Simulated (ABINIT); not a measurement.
# The band structure of InP

InP, cubic, space group F4̄3m (No. 216), a = 5.861 Å. The bands below were computed with PBE in ABINIT (a plane-wave cutoff of 844 eV). Dots are the computed points. Zero is the top of the valence band.

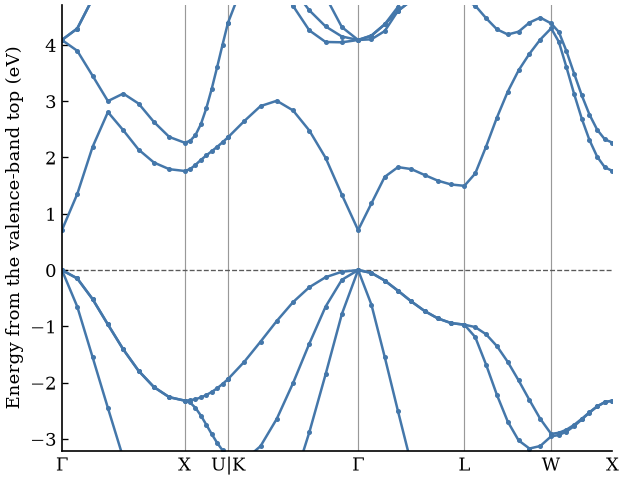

Both band edges lie at Γ on this path. The smallest gap on the path, 0.71 eV, is a vertical one to within 0.01 eV. Spin–orbit coupling is left out; with In in the crystal it would split and shift some of these bands, gaps included.

Measured cost of this study's runs, whether or not they are used above (ABINIT, PBE, InP, 2 atoms, cutoff 31 Ha), all on 1 thread of Intel Xeon Platinum 8375C at 2.90GHz (Ice Lake), shared host:

| run | k-mesh | wall time |
| --- | --- | --- |
| SCF | 6×6×6 | 21 s |
| bands | – | 39 s |

Each time is that of one step. Some steps read the files of earlier runs, which need not all be listed here.
